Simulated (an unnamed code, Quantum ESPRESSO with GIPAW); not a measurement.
## 19F and 133Cs NMR of Cs2ZrF6, calculated

The task is to compute the NMR parameters of Cs2ZrF6 site by site.

Main program and level: Quantum ESPRESSO with GIPAW 8.0dev (patched build); DFT, PBEsol, plane-wave PAW (pslibrary 1.0.0 recipes), scalar-relativistic, GIPAW; a patched development version of the program.

## Step 1: The structure

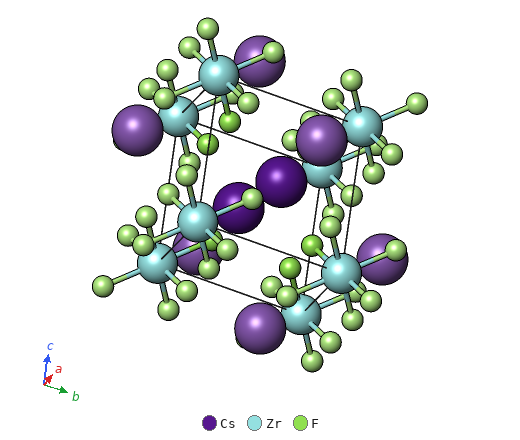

Start, viewed from a free direction; caesium purple, zirconium light teal, fluorine green. Some periodic images of atoms are drawn too.

Structure file:

```cif
data_structure
_symmetry_space_group_name_H-M 'P 1'
_symmetry_Int_Tables_number 1
_cell_length_a 6.4100
_cell_length_b 6.4100
_cell_length_c 5.0100
_cell_angle_alpha 90.000
_cell_angle_beta 90.000
_cell_angle_gamma 120.000
_cell_volume 178.27
loop_
_atom_site_label
_atom_site_type_symbol
_atom_site_fract_x
_atom_site_fract_y
_atom_site_fract_z
_atom_site_occupancy
Cs1 Cs 0.66667 0.33333 0.30543 1
Cs2 Cs 0.33333 0.66667 0.69457 1
Zr3 Zr 0.00000 0.00000 0.00000 1
F4 F 0.84819 0.69638 0.77866 1
F5 F 0.30362 0.15181 0.77866 1
F6 F 0.84819 0.15181 0.77866 1
F7 F 0.69638 0.84819 0.22134 1
F8 F 0.15181 0.30362 0.22134 1
F9 F 0.15181 0.84819 0.22134 1
```

The cell is an entry of the Crystallography Open Database; it need not be the form that is stable at ambient conditions.

This structure had its atoms relaxed beforehand (DFT, PBEsol, plane-wave PAW (pslibrary 1.0.0 recipes), Quantum ESPRESSO with GIPAW), starting from the database entry, since shieldings follow bond lengths closely.

## Step 2: Self-consistent run

The shielding is a linear response of the occupied states, which this run provides. It is converged far beyond what an energy needs, since the response uses the wavefunctions themselves. No empty states are asked for: the response is solved without them. The mesh has a spacing of 0.42 Å⁻¹ at most. The PAW files were made with ld1.x from the pslibrary 1.0.0 recipes, with GIPAW reconstruction switched on (the recipe of F and Cs slightly mended, as the packaged one fails to give a sound file).

File scf.in:

```
&control
  calculation = 'scf'
  prefix = 'x'
  outdir = './tmp/'
  pseudo_dir = './'
/
&system
  ibrav = 0
  nat = 9
  ntyp = 3
  ecutwfc = 55
  ecutrho = 330
  nbnd = 36
/
&electrons
  conv_thr = 1.0d-10
  mixing_beta = 0.7
  electron_maxstep = 100
/
ATOMIC_SPECIES
  Cs 132.905 Cs.pbesol-spnd-kjpaw_psl.1.0.0-gipaw.UPF
  Zr 91.224 Zr.pbesol-spn-kjpaw_psl.1.0.0-gipaw.UPF
  F 18.998 F.pbesol-n-kjpaw_psl.1.0.0-gipaw.UPF
CELL_PARAMETERS angstrom
  6.41000000 0.00000000 0.00000000
  -3.20500000 5.55122284 0.00000000
  0.00000000 0.00000000 5.01000000
ATOMIC_POSITIONS crystal
  Cs 0.66666667 0.33333333 0.30543486
  Cs 0.33333333 0.66666667 0.69456514
  Zr -0.00000000 0.00000000 0.00000000
  F 0.84819244 0.69638488 0.77866274
  F 0.30361512 0.15180756 0.77866274
  F 0.84819244 0.15180756 0.77866274
  F 0.69638488 0.84819244 0.22133726
  F 0.15180756 0.30361512 0.22133726
  F 0.15180756 0.84819244 0.22133726
K_POINTS automatic
  3 3 3 0 0 0
```

On the command line:

```bash
mpirun -np 4 pw.x -nk 4 -in scf.in > scf.out
```

Log:

```text
using ibrav=0 with symmetry is DISCOURAGED, use correct ibrav instead

     bravais-lattice index     =            0
     lattice parameter (alat)  =      12.1131  a.u.
     unit-cell volume          =    1203.0426 (a.u.)^3
     number of atoms/cell      =            9
     number of atomic types    =            3
     number of electrons       =        72.00
     number of Kohn-Sham states=           36
     kinetic-energy cutoff     =      55.0000  Ry
     charge density cutoff     =     330.0000  Ry
     scf convergence threshold =      1.0E-10
     mixing beta               =       0.7000
     number of iterations used =            8  plain     mixing
     Exchange-correlation= SLA-PW-PSX-PSC
                           (   1   4  10   8   0   0   0)
[...]
Cs                9.00   132.90500     Cs( 1.00)
     Zr               12.00    91.22400     Zr( 1.00)
     F                 7.00    18.99800     F ( 1.00)

     12 Sym. Ops., with inversion, found
[...]
number of k points=     7
[...]
Dense  grid:   121861 G-vectors     FFT dimensions: (  72,  72,  60)

     Smooth grid:    66381 G-vectors     FFT dimensions: (  60,  60,  45)

     Check: negative core charge=   -0.000002

     Initial potential from superposition of free atoms

     starting charge      71.9200, renormalised to      72.0000
     Starting wfcs are   47 randomized atomic wfcs

     Self-consistent Calculation

     iteration #  1     ecut=    55.00 Ry     beta= 0.70
     Davidson diagonalization with overlap
     ethr =  1.00E-02,  avg # of iterations =  1.0

     total energy              =   -1475.24342660 Ry
     estimated scf accuracy    <       1.29215456 Ry

     iteration #  2     ecut=    55.00 Ry     beta= 0.70
     Davidson diagonalization with overlap
     ethr =  1.79E-03,  avg # of iterations =  5.0

     total energy              =   -1475.41041635 Ry
     estimated scf accuracy    <       2.56693509 Ry

     iteration #  3     ecut=    55.00 Ry     beta= 0.70
     Davidson diagonalization with overlap
     ethr =  1.79E-03,  avg # of iterations =  4.0

     total energy              =   -1475.91154238 Ry
     estimated scf accuracy    <       0.02415032 Ry

[...]
total energy              =   -1475.91751346 Ry
[...]
iteration # 10     ecut=    55.00 Ry     beta= 0.70
     Davidson diagonalization with overlap
     ethr =  5.78E-12,  avg # of iterations =  4.0

     total energy              =   -1475.91751347 Ry
     estimated scf accuracy    <          1.5E-10 Ry

     iteration # 11     ecut=    55.00 Ry     beta= 0.70
     Davidson diagonalization with overlap
     ethr =  2.08E-13,  avg # of iterations =  3.7

     End of self-consistent calculation
     [one-electron energies left out]

!    total energy              =   -1475.91751347 Ry
     total all-electron energy =    -39525.384207 Ry
     estimated scf accuracy    <          1.2E-11 Ry

     The total energy is the sum of the following terms:
     one-electron contribution =    -250.32533013 Ry
     hartree contribution      =     165.04178514 Ry
     xc contribution           =    -116.83020131 Ry
     ewald contribution        =    -290.05276451 Ry
     one-center paw contrib.   =    -983.75100265 Ry

     convergence has been achieved in  11 iterations
[...]
JOB DONE.
```

Wall time 33 s (4 MPI ranks of Arm Neoverse V1, shared host); peak memory 1 GiB; 2.2 min of CPU time.

It converged in 11 cycles to an estimated accuracy of 1e-11 Ry, on 7 irreducible k-points.

## Step 3: Magnetic response

The job finds the current that a weak uniform field induces (applied as a long wave, q_gipaw) and the field that this current makes at each nucleus. On atoms with p or d valence electrons much of the paramagnetic part arises close to the nucleus, where the PAW partial waves rebuild the true states. pawproj makes the reconstruction use the PAW data sets' own projectors.

File nmr.in:

```
&inputgipaw
  job = 'nmr'
  prefix = 'x'
  tmp_dir = './tmp/'
  restart_mode = 'from_scratch'
  verbosity = 'low'
  q_gipaw = 0.01
  spline_ps = .true.
  conv_threshold = 1.0d-11
  use_nmr_macroscopic_shape = .false.
  pawproj(1) = .true.
  pawproj(2) = .true.
  pawproj(3) = .true.
/
```

On the command line:

```bash
mpirun -np 4 gipaw.x -in nmr.in > nmr.out
```

Log:

```text
[banner, memory and clock lines left out]
[a note of our patched build left out]

     Parallelizing q-star over 1 images

     IMPORTANT: XC functional enforced from input :
     Exchange-correlation= PBESOL
                           (   1   4  10   8   0   0   0)
     Any further DFT definition will be discarded
     Please, verify this is what you really want

     Check: negative core charge=   -0.000002
[...]
projs nearly linearly dependent: l=0  n1,n2= 1, 2  s=  0.99599683
[...]
projs nearly linearly dependent: l=0  n1,n2= 1, 2  s=  0.99376748
[...]
WARNING: some symmetry operations do not permute x, y and z, so the susceptibility and the shape term are
     wrong: all shieldings move alike (in wurtzite BN nosym gave 13 and 6 ppm more at 3 and 6 points an axis).
     Run pw.x with nosym, and raise the mesh until the susceptibility stays

     alpha_pv=     91.2566 eV

     spline_ps is .false., expect some extrapolation errors

     q-space interpolation up to    66.00 Rydberg

     GIPAW job: nmr
     NMR macroscopic correction: no
[...]
Computing the magnetic susceptibility     isolve=0    ethr=  0.1000E-10
     Starting from scratch
     k-point #    1 of     7      pool #  1    cpu time:       1.9
[...]
End of magnetic susceptibility calculation

     f-sum rule (1st term):
           -69.7046          0.0000          0.0000
             0.0000        -69.7046         -0.0000
             0.0000          0.0000        -69.7025

     f-sum rule (2nd term):
            -1.9342          0.0000          0.0000
             0.0000         -1.9342         -0.0000
             0.0000         -0.0000         -1.9355

     f-sum rule (should be   -71.6213):
           -71.6388          0.0000          0.0000
             0.0000        -71.6388         -0.0000
             0.0000         -0.0000        -71.6380

[... susceptibilities left out ...]
     Contributions to the NMR chemical shifts: -------------------------------

     Macroscopic shape contribution in ppm:                    0.00
             0.0000          0.0000          0.0000
             0.0000          0.0000          0.0000
             0.0000          0.0000          0.0000

     Core contribution in ppm:

     Atom  1  Cs  pos: (  0.500000  0.288675  0.238725)  core sigma:        5983.18
     Atom  2  Cs  pos: ( -0.000000  0.577350  0.542866)  core sigma:        5983.18
     Atom  3  Zr  pos: (  0.000000  0.000000  0.000000)  core sigma:        3666.73
     Atom  4  F   pos: (  0.500000  0.603087  0.608596)  core sigma:         305.83
     Atom  5  F   pos: (  0.227711  0.131469  0.608596)  core sigma:         305.83
     Atom  6  F   pos: (  0.772289  0.131469  0.608596)  core sigma:         305.83
     Atom  7  F   pos: (  0.272289  0.734556  0.172995)  core sigma:         305.83
     Atom  8  F   pos: (  0.000000  0.262938  0.172995)  core sigma:         305.83
     Atom  9  F   pos: ( -0.272289  0.734556  0.172995)  core sigma:         305.83

     Bare contribution in ppm:

     Atom  1  Cs  pos: (  0.500000  0.288675  0.238725)  bare sigma:          98.84
[...]
Atom  2  Cs  pos: ( -0.000000  0.577350  0.542866)  bare sigma:          98.84
[...]
Atom  3  Zr  pos: (  0.000000  0.000000  0.000000)  bare sigma:         -17.69
[...]
Atom  4  F   pos: (  0.500000  0.603087  0.608596)  bare sigma:          52.17
[...]
Atom  5  F   pos: (  0.227711  0.131469  0.608596)  bare sigma:          52.17
[...]
Atom  6  F   pos: (  0.772289  0.131469  0.608596)  bare sigma:          52.17
[...]
Atom  7  F   pos: (  0.272289  0.734556  0.172995)  bare sigma:          52.17
[...]
Atom  8  F   pos: (  0.000000  0.262938  0.172995)  bare sigma:          52.17
[...]
Atom  9  F   pos: ( -0.272289  0.734556  0.172995)  bare sigma:          52.17
[...]
Diamagnetic contribution in ppm:

     Atom  1  Cs  pos: (  0.500000  0.288675  0.238725)  dia sigma:         -22.59
[...]
Atom  2  Cs  pos: ( -0.000000  0.577350  0.542866)  dia sigma:         -22.59
[...]
Atom  3  Zr  pos: (  0.000000  0.000000  0.000000)  dia sigma:         -27.57
[...]
Atom  4  F   pos: (  0.500000  0.603087  0.608596)  dia sigma:          42.97
[...]
Atom  5  F   pos: (  0.227711  0.131469  0.608596)  dia sigma:          42.97
[...]
Atom  6  F   pos: (  0.772289  0.131469  0.608596)  dia sigma:          42.97
[...]
Atom  7  F   pos: (  0.272289  0.734556  0.172995)  dia sigma:          42.97
[...]
Atom  8  F   pos: (  0.000000  0.262938  0.172995)  dia sigma:          42.97
[...]
Atom  9  F   pos: ( -0.272289  0.734556  0.172995)  dia sigma:          42.97
[...]
Paramagnetic contribution in ppm:

     Atom  1  Cs  pos: (  0.500000  0.288675  0.238725)  para sigma:       -3018.64
[...]
Atom  2  Cs  pos: ( -0.000000  0.577350  0.542866)  para sigma:       -3018.64
[...]
Atom  3  Zr  pos: (  0.000000  0.000000  0.000000)  para sigma:       -2799.73
[...]
Atom  4  F   pos: (  0.500000  0.603087  0.608596)  para sigma:           4.43
[...]
Atom  5  F   pos: (  0.227711  0.131469  0.608596)  para sigma:           4.43
[...]
Atom  6  F   pos: (  0.772289  0.131469  0.608596)  para sigma:           4.43
[...]
Atom  7  F   pos: (  0.272289  0.734556  0.172995)  para sigma:           4.43
[...]
Atom  8  F   pos: (  0.000000  0.262938  0.172995)  para sigma:           4.43
[...]
Atom  9  F   pos: ( -0.272289  0.734556  0.172995)  para sigma:           4.43
[...]
Paramagnetic US occ-occ contribution in ppm:

     Atom  1  Cs  pos: (  0.500000  0.288675  0.238725)  para_oo sigma:          -4.15
[...]
Atom  2  Cs  pos: ( -0.000000  0.577350  0.542866)  para_oo sigma:          -4.15
[...]
Atom  3  Zr  pos: (  0.000000  0.000000  0.000000)  para_oo sigma:         -23.21
[...]
Atom  4  F   pos: (  0.500000  0.603087  0.608596)  para_oo sigma:           1.18
[...]
Atom  5  F   pos: (  0.227711  0.131469  0.608596)  para_oo sigma:           1.18
[...]
Atom  6  F   pos: (  0.772289  0.131469  0.608596)  para_oo sigma:           1.18
[...]
Atom  7  F   pos: (  0.272289  0.734556  0.172995)  para_oo sigma:           1.18
[...]
Atom  8  F   pos: (  0.000000  0.262938  0.172995)  para_oo sigma:           1.18
[...]
Atom  9  F   pos: ( -0.272289  0.734556  0.172995)  para_oo sigma:           1.18
[...]
Paramagnetic US L_R Q_R contribution in ppm:

     Atom  1  Cs  pos: (  0.500000  0.288675  0.238725)  para_lq sigma:        2591.30
[...]
Atom  2  Cs  pos: ( -0.000000  0.577350  0.542866)  para_lq sigma:        2591.30
[...]
Atom  3  Zr  pos: (  0.000000  0.000000  0.000000)  para_lq sigma:         952.66
[...]
Atom  4  F   pos: (  0.500000  0.603087  0.608596)  para_lq sigma:        -312.05
[...]
Atom  5  F   pos: (  0.227711  0.131469  0.608596)  para_lq sigma:        -312.05
[...]
Atom  6  F   pos: (  0.772289  0.131469  0.608596)  para_lq sigma:        -312.05
[...]
Atom  7  F   pos: (  0.272289  0.734556  0.172995)  para_lq sigma:        -312.05
[...]
Atom  8  F   pos: (  0.000000  0.262938  0.172995)  para_lq sigma:        -312.05
[...]
Atom  9  F   pos: ( -0.272289  0.734556  0.172995)  para_lq sigma:        -312.05
[...]
Total NMR chemical shifts in ppm: ---------------------------------------
     (adopting the Simpson convention for anisotropy and asymmetry)-----------

     Atom  1  Cs  pos: (  0.500000  0.288675  0.238725)  Total sigma:        5627.94
          5636.5695          0.0000          0.0000
             0.0000       5636.5695         -0.0000
             0.0000         -0.0000       5610.6877

     Cs      1    anisotropy:    -25.88    eta:    0.0000
[...]
Atom  2  Cs  pos: ( -0.000000  0.577350  0.542866)  Total sigma:        5627.94
[... its tensor is left out ...]
     Atom  3  Zr  pos: (  0.000000  0.000000  0.000000)  Total sigma:        1751.18
          1779.5884          0.0000          0.0000
             0.0000       1779.5884         -0.0000
             0.0000         -0.0000       1694.3532

     Zr      3    anisotropy:    -85.24    eta:    0.0000
[...]
Atom  4  F   pos: (  0.500000  0.603087  0.608596)  Total sigma:          94.52
           -10.1415          0.0000          0.0000
             0.0000        199.0502        144.8375
             0.0000        152.7699         94.6461

     F       4    anisotropy:    315.04    eta:    0.0034
[...]
Atom  5  F   pos: (  0.227711  0.131469  0.608596)  Total sigma:          94.52
[... its tensor is left out ...]
     Atom  6  F   pos: (  0.772289  0.131469  0.608596)  Total sigma:          94.52
[... its tensor is left out ...]
     Atom  7  F   pos: (  0.272289  0.734556  0.172995)  Total sigma:          94.52
[... its tensor is left out ...]
     Atom  8  F   pos: (  0.000000  0.262938  0.172995)  Total sigma:          94.52
[... its tensor is left out ...]
     Atom  9  F   pos: ( -0.272289  0.734556  0.172995)  Total sigma:          94.52
[... its tensor is left out ...]
```

Run time: 5.2 min. Hardware: 4 MPI ranks; peak memory 0.58 GiB.

The f-sum rule is met to 0.017 of 71.6 (0.02 %). Converged shieldings require that this miss be small, but a small miss does not prove them. gipaw.x warns that with these symmetry operations the susceptibility and the shape term are unreliable; the other terms are not touched.

From the symmetric part of each tensor, with principal values σ11 ≤ σ22 ≤ σ33: σ_iso is their mean, the span is σ33 − σ11 and the skew 3(σ_iso − σ22)/span. (gipaw.x prints an anisotropy in another convention.)

```csv
site,atom no.,atoms in cell,σ_iso (ppm),span (ppm),skew
Cs,1,2,5628,26,-1.00
Zr,3,1,1751,85,-1.00
F,4,6,94.5,315.4,1.00
```

The macroscopic shape term is switched off. For a spherical sample the valence susceptibility of this run would add about 7 ppm to every site, a rough estimate, since the susceptibility converges slowly and lacks part of the PAW terms, above all in hexagonal and trigonal cells. Differences within the crystal don't depend on it, but shieldings of different compounds can't be compared to better than a few ppm without it.

An axis of order three or more runs through Cs and Zr, so two principal values coincide and the skew is ±1. In this run the largest span is that of F (site symmetry m), with principal values -10.8, -10.1 and 304.5 ppm. On F the most shielded direction lies along its short bond to Zr: a field along the bond can't mix the bonding orbital with those across it, so the paramagnetic term is smallest there.

How the isotropic values are made up (ppm). The core part is that of the free atom's core; bare is the current of the smooth valence states; the last two are what the PAW spheres add to the diamagnetic and the paramagnetic current:

```
site    core   bare  reconstruction, dia  reconstruction, para
  Cs  5983.2   98.8                -22.6                -431.5
  Zr  3666.7  -17.7                -27.6               -1870.3
   F   305.8   52.2                 43.0                -306.4
```

(Continued in part 2 of 2.)

[Banner, clock, file and message-heading lines were taken out of the pw.x and gipaw.x logs.]

[Logs are printed without paths, hosts, clocks, repeated set-up lines and the standing remarks that a program may print on its own settings, such as how far it seeks lower states.]

[Hosts, paths, dates, database ids (printed as entryN), source tags and the programs' standing remarks are cut or masked in the printed files.]

[Where no reference line passes its bar on scatter, no shift is given, so a measured shift of this compound may stand uncompared.]
